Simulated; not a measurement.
# CHBe (doublet): correlated methods under varied settings at distance C1–H3 = 1.482 Å

What do other methods and options give for CHBe (doublet) at this geometry, and how long do they take?

The runs use an electronic-structure code, Gaussian basis; the settings change from run to run.

33 further runs of the same task are left out: 14 for a known fault of the program, 15 that didn't finish, 4 set aside as unsound or not needed. Runs told in other sessions of the task aren't counted.

### 1 The system

The geometry derives from a PBE0/def2-TZVP stationary point (not a proven minimum). One bond is set to the value named and the two fragments are kept rigid.

3 atoms, charge 0, spin multiplicity 2.

Atoms are counted from 1 here; the program's logs count them from 0.

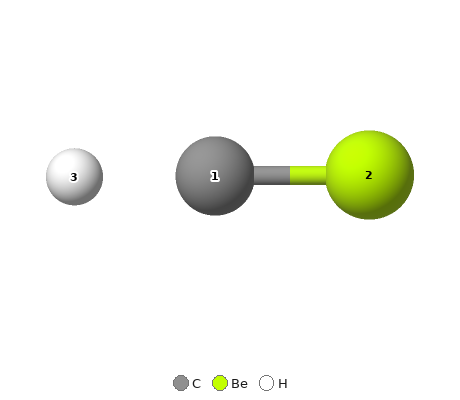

The geometry (carbon grey, beryllium green, hydrogen white); atoms are numbered from 1 in the order of the file.

### 2 MRCISD+Q(1,2)/6-31G

The input, in.yaml:

```yaml
crystal:
  periodic: [false, false, false]
  atoms:
    - {symbol: C, position_ang: [0.000000, 0.000000, 0.047400]}
    - {symbol: Be, position_ang: [0.000000, 0.000000, -1.576800]}
    - {symbol: H, position_ang: [0.000000, 0.000000, 1.529400]}
basis:
  gaussian: {orbitals: 6-31G}
magnetization: {spin_polarized: false, initial_magnetization: 1}
hamiltonian: {pseudopotentials: {relativity: scalar}}
correlation: {method: fic_mrcisd_q, electrons: all, active_space: {window: {electrons: 1, orbitals: 2}}}
accuracy: high
```

Launch:

```bash
$ dft run in.yaml --threads 1 --pin off --events-out ev --progress --plain --max-ram 2393MiB
```

Log, cut to the lines that bear on the results:

```text
Functional definition: HF
  name "HF"
  cite "Fock, Z. Phys. 61, 126 (1930) doi:10.1007/BF01340294"
  parent pbe
[...]
474 factors; integrals over basis functions are off by at most 3.0e-9 eV
[...]
mean field -1437.44853557 eV, -52.8252593447 hartree, gradient 3.2e-8 eV, S^2 0.750000; 11 other end points of the search recorded, 0 dependent functions left out
reference -1437.44853557 eV, -52.8252593447 hartree; 6, 5 occupied and 14, 15 virtual orbitals, 474 factors
state -1437.44853557 eV, -52.8252593447 hartree
contracted CI cycle   1: correlation 0.00000000 eV, 0.0000000000 hartree, residual 1.20e1 eV
contracted CI cycle   2: correlation -2.58221651 eV, -0.0948947064 hartree, residual 2.45e0 eV
contracted CI cycle   3: correlation -2.76047529 eV, -0.1014455959 hartree, residual 8.05e-1 eV
contracted CI cycle   4: correlation -2.77710335 eV, -0.1020566659 hartree, residual 2.97e-1 eV
contracted CI cycle   5: correlation -2.78173927 eV, -0.1022270325 hartree, residual 2.50e-1 eV
contracted CI cycle   6: correlation -2.78626155 eV, -0.1023932235 hartree, residual 2.59e-1 eV
contracted CI cycle   7: correlation -2.78927061 eV, -0.1025038044 hartree, residual 1.49e-1 eV
contracted CI cycle   8: correlation -2.78998110 eV, -0.1025299141 hartree, residual 6.19e-2 eV
contracted CI cycle   9: correlation -2.79009618 eV, -0.1025341435 hartree, residual 2.23e-2 eV
contracted CI cycle  10: correlation -2.79011050 eV, -0.1025346697 hartree, residual 7.54e-3 eV
[...]
contracted CI cycle   8: correlation -3.60648081 eV, -0.1325357251 hartree, residual 1.18e-2 eV
contracted CI cycle   9: correlation -3.60648533 eV, -0.1325358913 hartree, residual 4.91e-3 eV
contracted CI cycle  10: correlation -3.60648592 eV, -0.1325359130 hartree, residual 1.82e-3 eV
contracted CI cycle  11: correlation -3.60648602 eV, -0.1325359165 hartree, residual 7.49e-4 eV
contracted CI cycle  12: correlation -3.60648603 eV, -0.1325359172 hartree, residual 3.19e-4 eV
contracted CI cycle  13: correlation -3.60648604 eV, -0.1325359172 hartree, residual 1.08e-4 eV
contracted CI cycle  14: correlation -3.60648604 eV, -0.1325359173 hartree, residual 3.43e-5 eV
contracted CI cycle  15: correlation -3.60648604 eV, -0.1325359173 hartree, residual 1.21e-5 eV
contracted CI cycle  16: correlation -3.60648604 eV, -0.1325359173 hartree, residual 4.66e-6 eV
contracted CI cycle  17: correlation -3.60648604 eV, -0.1325359173 hartree, residual 1.68e-6 eV
contracted CI cycle  18: correlation -3.60648604 eV, -0.1325359173 hartree, residual 7.00e-7 eV
state -1436.66902682 eV, -52.7966129265 hartree; corrected -1440.73777997 eV, -52.9461368469 hartree
state -1436.66902682 eV, -52.7966129265 hartree; corrected -1440.73777997 eV, -52.9461368469 hartree
the orbitals are reached from a further start. From the first start the search ends at -1437.44853557 eV, -52.8252593447 hartree
WARN: 1 active orbitals are nearly empty or full. The corrections depend on them more than the energy does, and are more stable in an active space without them
WARN: the results are in doubt because another end's mean lies 0.780 eV lower, and its corrected mean 0.225 eV higher
Total energy: -1440.73777997 eV, -52.9461368469 hartree
Relativity: scalar
In doubt: another end's mean lies 0.780 eV lower, and its corrected mean 0.225 eV higher
```

It took 1.1 s on 1 thread of AMD EPYC 7B13, shared host.

From the report: 1 determinant; active occupations 1.00, 0.00. Mind the lines of doubt at the end of the log.

### 3 HF (UHF)/6-31G

The input, in.yaml:

```yaml
crystal:
  periodic: [false, false, false]
  atoms:
    - {symbol: C, position_ang: [0.000000, 0.000000, 0.047400]}
    - {symbol: Be, position_ang: [0.000000, 0.000000, -1.576800]}
    - {symbol: H, position_ang: [0.000000, 0.000000, 1.529400]}
basis:
  gaussian: {orbitals: 6-31G}
magnetization: {spin_polarized: true, initial_magnetization: 1}
hamiltonian: {xc: hf}
output: {forces: true, orbitals: {seedname: orbitals}}
```

The command is unchanged.

Log, cut to the lines that bear on the results:

```text
Functional definition: HF
  name "HF"
  cite "Fock, Z. Phys. 61, 126 (1930) doi:10.1007/BF01340294"
  parent pbe
[...]
284 factors; integrals over basis functions are off by at most 2.8e-4 eV
[...]
mean field -1439.14335395 eV, -52.8875427712 hartree, gradient 4.8e-5 eV, S^2 1.880728; 4 other end points of the search recorded, 0 dependent functions left out
[...]
reference -1439.14335395 eV, -52.8875427712 hartree; 6, 5 occupied and 14, 15 virtual orbitals, 284 factors
Total energy: -1439.14335395 eV, -52.8875427712 hartree
Atom 0 at     0.000000     0.000000     0.047400 Å, force     0.000000    -0.000000     5.340204 eV/Å
Atom 1 at     0.000000     0.000000    -1.576800 Å, force    -0.000000     0.000000    -0.583810 eV/Å
Atom 2 at     0.000000     0.000000     1.529400 Å, force     0.000000    -0.000000    -4.756394 eV/Å
Dipole moment:    -0.000000     0.000000     0.015545 e Å
```

Run time: 0.3 s. Hardware: 1 thread of AMD EPYC 7B13, shared host.

From the report: ⟨S²⟩ of the determinant 1.881 (pure doublet: 0.75). The determinant of HF (⟨S²⟩ 1.88) is far from a pure spin state, so its energy mixes those of several spin states; that is harmless only where they are near-degenerate.

### 4 NEVPT2(7,4)/6-31G*

The input, in.yaml:

```yaml
crystal:
  periodic: [false, false, false]
  atoms:
    - {symbol: C, position_ang: [0.000000, 0.000000, 0.047400]}
    - {symbol: Be, position_ang: [0.000000, 0.000000, -1.576800]}
    - {symbol: H, position_ang: [0.000000, 0.000000, 1.529400]}
basis:
  gaussian: {orbitals: "6-31G*"}
magnetization: {spin_polarized: false, initial_magnetization: 1}
correlation: {method: sc_nevpt2, electrons: outside_noble_gas, active_space: {window: {electrons: 7, orbitals: 4}}}
```

The command is unchanged.

Log, cut to the lines that bear on the results:

```text
Functional definition: HF
  name "HF"
  cite "Fock, Z. Phys. 61, 126 (1930) doi:10.1007/BF01340294"
  parent pbe
[...]
315 factors; integrals over basis functions are off by at most 1.2e-3 eV
[...]
mean field -1437.26195205 eV, -52.8184025269 hartree, gradient 1.4e-6 eV, S^2 0.750000; 11 other end points of the search recorded, 0 dependent functions left out
reference -1437.26195205 eV, -52.8184025269 hartree; 6, 5 occupied and 26, 27 virtual orbitals, 315 factors
state -1437.26195205 eV, -52.8184025269 hartree
state -1437.26195205 eV, -52.8184025269 hartree; corrected -1439.92598286 eV, -52.9163038533 hartree
state -1436.42829517 eV, -52.7877662013 hartree
state -1436.42829517 eV, -52.7877662013 hartree; corrected -1439.94130634 eV, -52.9168669806 hartree
state -1436.42829517 eV, -52.7877662013 hartree; corrected -1439.94130634 eV, -52.9168669806 hartree
WARN: the results are in doubt because another end's mean lies 0.834 eV lower, and its corrected mean 0.015 eV higher
Total energy: -1439.94130634 eV, -52.9168669806 hartree
In doubt: another end's mean lies 0.834 eV lower, and its corrected mean 0.015 eV higher
```

It took 0.63 s on 1 thread of AMD EPYC 7B13, shared host.

From the report: 1 determinant; active occupations 2.00, 2.00, 2.00, 1.00. Mind the lines of doubt at the end of the log.

### 5 MP2 on UHF/STO-3G

The input, in.yaml:

```yaml
crystal:
  periodic: [false, false, false]
  atoms:
    - {symbol: C, position_ang: [0.000000, 0.000000, 0.047400]}
    - {symbol: Be, position_ang: [0.000000, 0.000000, -1.576800]}
    - {symbol: H, position_ang: [0.000000, 0.000000, 1.529400]}
basis:
  gaussian: {orbitals: STO-3G}
magnetization: {spin_polarized: true, initial_magnetization: 1}
hamiltonian: {pseudopotentials: {relativity: scalar}}
correlation: {method: mp2, electrons: all}
```

Launched as before.

Log:

```text
Functional definition: HF
  name "HF"
  cite "Fock, Z. Phys. 61, 126 (1930) doi:10.1007/BF01340294"
  parent pbe
  exchange = exact_x
  correlation = 0
134 factors; integrals over basis functions are off by at most 1.1e-3 eV
mean field evaluation 1: about -1413.5886 eV, gradient 1.4e1 eV
mean field evaluation 2: about -1413.7560 eV, gradient 1.3e1 eV
mean field evaluation 4: about -1415.5271 eV, gradient 1.2e0 eV
mean field evaluation 8: about -1415.5677 eV, gradient 1.8e-1 eV
mean field evaluation 16: about -1415.5611 eV, gradient 2.4e-1 eV
mean field evaluation 32: about -1415.3271 eV, gradient 2.0e0 eV
mean field evaluation 64: about -1419.5855 eV, gradient 2.0e0 eV
mean field evaluation 96: about -1415.5725 eV, gradient 3.5e-1 eV
mean field -1420.64041151 eV, -52.2075721783 hartree, gradient 2.6e-6 eV, S^2 1.920568; 4 other end points of the search recorded, 0 dependent functions left out
reference -1420.64041151 eV, -52.2075721783 hartree; 6, 5 occupied and 5, 6 virtual orbitals, 134 factors
second order -1.03133153 eV of doubles, -0.00000000 eV of singles
Total energy: -1421.67174304 eV, -52.2454729130 hartree
Relativity: scalar
```

Run time: 0.15 s. Hardware: 1 thread of AMD EPYC 7B13, shared host.

From the report: ⟨S²⟩ of the determinant 1.921 (pure doublet: 0.75). The determinant of MP2 (⟨S²⟩ 1.92) is far from a pure spin state, so its energy mixes those of several spin states; that is harmless only where they are near-degenerate.

### 6 BCCD on UHF/cc-pVDZ

Changes to in.yaml since step 5:

```diff
@@ -7,5 +7,5 @@
 basis:
-  gaussian: {orbitals: STO-3G}
+  gaussian: {orbitals: cc-pVDZ}
 magnetization: {spin_polarized: true, initial_magnetization: 1}
-hamiltonian: {pseudopotentials: {relativity: scalar}}
-correlation: {method: mp2, electrons: all}
+correlation: {method: bccd, electrons: outside_noble_gas}
+scf: {lower_state_search: light}
```

Same command.

Log, cut to the lines that bear on the results:

```text
Functional definition: HF
  name "HF"
  cite "Fock, Z. Phys. 61, 126 (1930) doi:10.1007/BF01340294"
  parent pbe
[...]
307 factors; integrals over basis functions are off by at most 1.1e-3 eV
[...]
mean field -1439.67802678 eV, -52.9071916354 hartree, gradient 6.9e-6 eV, S^2 1.852665; 9 other end points of the search recorded, 0 dependent functions left out
determinant -1439.67802678 eV, -52.9071916354 hartree, with singles and doubles -1443.20495965 eV, -53.0368040277 hartree
determinant -1439.02651954 eV, -52.8832491857 hartree, with singles and doubles -1442.87266153 eV, -53.0245922971 hartree
determinant -1437.62135056 eV, -52.8316101782 hartree, with singles and doubles -1441.84724933 eV, -52.9869090937 hartree
determinant -1437.26735436 eV, -52.8186010580 hartree, with singles and doubles -1441.83840522 eV, -52.9865840786 hartree
determinant -1439.67802678 eV, -52.9071916354 hartree, with singles and doubles -1443.24898898 eV, -53.0384220756 hartree
determinant -1439.02651954 eV, -52.8832491857 hartree, with singles and doubles -1442.92382519 eV, -53.0264725267 hartree
2 core orbitals not correlated: weight in the atoms' cores, before any rotation towards them, 1.000 or more for the frozen orbitals, at most 0.000 for the correlated occupied ones
reference -1439.67802678 eV, -52.9071916354 hartree; 4, 3 occupied and 27, 28 virtual orbitals, 307 factors
second order -2.79008176 eV of doubles, -0.00000000 eV of singles
cycle   1  -3.57142179 eV  change   -4.6e-4 eV  update   8.0e-3
[...]
cycle  14  -3.56702695 eV  change    2.1e-6 eV  update   1.8e-6
WARN: the results are in doubt because among natural orbitals full CI differs from the method by +0.132 eV
Total energy: -1443.24505373 eV, -53.0382774579 hartree
In doubt: among natural orbitals full CI differs from the method by +0.132 eV
```

Wall time 3.4 s (1 thread of AMD EPYC 7B13, shared host).

From the report: ⟨S²⟩ of the determinant 1.853 (pure doublet: 0.75); correlation -3.5670 eV; largest double amplitude 0.08. The determinant of BCCD (⟨S²⟩ 1.85) is far from a pure spin state, so its energy mixes those of several spin states; that is harmless only where they are near-degenerate. Mind the lines of doubt at the end of the log.

[end of part 1 of 2]
